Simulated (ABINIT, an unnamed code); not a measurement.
# TaC: vibrational entropy S against temperature, fitted and tested on a withheld row

The database entry behind the starting cell differs from later determinations by our own check (0.1 to 0.3 % short, probably kX units), so it need not match the best structure at ambient conditions.

System: TaC, 1 Ta and 1 C in the cell, space group Fm-3m. Cell as run: a = 3.164, b = 3.164, c = 3.164 Å, angles 60.0, 60.0, 60.0°, 2 atoms.

Method: DFT PBE, scalar-relativistic, plane waves, PseudoDojo norm-conserving pseudopotentials (ABINIT 10.8.3). Settings shared by all rows: cutoff 37 Ha, 12×12×12 k-mesh, nonlocal form Legendre, Gaussian occupations, smearing width 0.01 Ha, 4×4×4 q-mesh, DOS mesh 17×17×17. The electron-phonon coupling of TaC (Fm-3m) is intermediate, λ = 0.86 with ω_log = 243 K, which gives an estimated Tc of 11 K at μ* = 0.13; the meshes were not tested. λ is 0.86 by tetrahedra on the dense mesh and 0.79 by the unnamed code's sums without a broadening; neither is converged in the meshes. These are harmonic frequencies at zero temperature: anharmonic shifts and linewidths and thermal expansion are left out. Spin-orbit coupling is left out, which can matter for the heavy elements here. The cutoff lies under the value recommended for these files.

Harmonic thermodynamic functions per atom, summed over the density of states scaled to three modes an atom; melting is ignored.

Computed values, one withheld:

```tsv
temperature (K)	vibrational entropy S (J/mol-atom/K)
0	0.00
50	1.63
100	6.53
200	14.80
300	?
400	27.26
500	32.06
600	36.17
700	39.74
800	42.89
900	45.70
1000	48.24
```

Choose a law, fit it, and give the withheld vibrational entropy S (temperature = 300 K).

**Law.** At high temperature the harmonic entropy is S = 3R [ln(T/θ₀) + 1] + b/T², with kθ₀ the geometric mean of ħω, so S − 3R ln T is a straight line in 1/T² (3R = 24.943 J/(mol K), T in K). Only rows from 300 K up are used. In symbols, S − 3R ln T = c0 + c1 (10⁴/T²), with vibrational entropy S in J/mol-atom/K.

**Fit.** Least squares on 7 rows: the means are 0.026951 for 10⁴/T² and -123.44 for S − 3R ln T; the sums about the means are Sxx = 0.00210642 and Sxy = 0.0753734. So c1 = Sxy/Sxx = 35.7826 and c0 = -123.44 − c1 × 0.026951 = -124.405.

```tsv
temperature (K)	10⁴/T²	S − 3R ln T	computed	fit	computed − fit
400	0.0625	-122.1875	27.26	27.279	-0.019
500	0.04	-122.9535	32.06	32.040	0.020
600	0.027778	-123.3912	36.17	36.150	0.020
700	0.020408	-123.6662	39.74	39.731	0.009
800	0.015625	-123.8469	42.89	42.891	-0.001
900	0.012346	-123.9749	45.70	45.712	-0.012
1000	0.01	-124.0629	48.24	48.256	-0.016
```

The intercept is 3R (1 − ln θ₀), so θ₀ = exp(1 − c0/3R) = 398 K, or 277 cm⁻¹.

**Prediction.** At temperature = 300 K, 10⁴/T² = 0.11111, the fit gives S − 3R ln T = -120.4292, so the law predicts 21.843 J/mol-atom/K. The computed value is 21.58 J/mol-atom/K, 0.263 below the prediction (1.2 % of it). The row lies beyond the fitted rows, so this is an extrapolation.

So the prediction fails: the law follows the fitted rows but not this one.

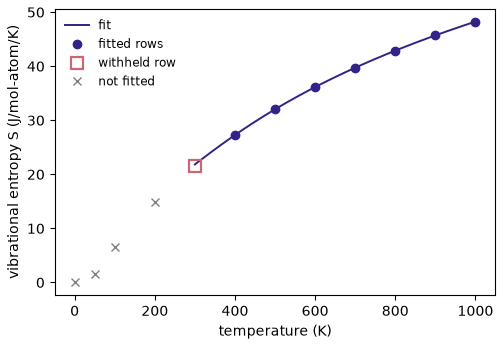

The rows, the fitted law and the withheld row.

Measured cost of this study's runs, whether or not they are used above (ABINIT, PBE, TaC, 2 atoms, k-mesh 12×12×12, cutoff 37 Ha), on shared hosts:

| run | q-mesh | hardware | wall time |
| --- | --- | --- | --- |
| single point | – | 16 MPI ranks of Arm Neoverse V2 | 6.8 s |
| phonons by linear response | 4×4×4 | 16 MPI ranks of Arm Neoverse V2 | 32 min |
| phonon density of states | 4×4×4 | 1 thread of Arm Neoverse V2 | 0.96 s |

Each time is that of one step. Some steps read the files of earlier runs, which need not all be listed here.

[Host names and launcher messages were left out of these logs when they were recorded.]

[Logs are printed without paths, hosts, clocks, repeated set-up lines and the standing remarks that a program may print on its own settings, such as how far it seeks lower states.]

[Hosts, paths, dates, database ids (printed as entryN), source tags and the programs' standing remarks are cut or masked in the printed files.]
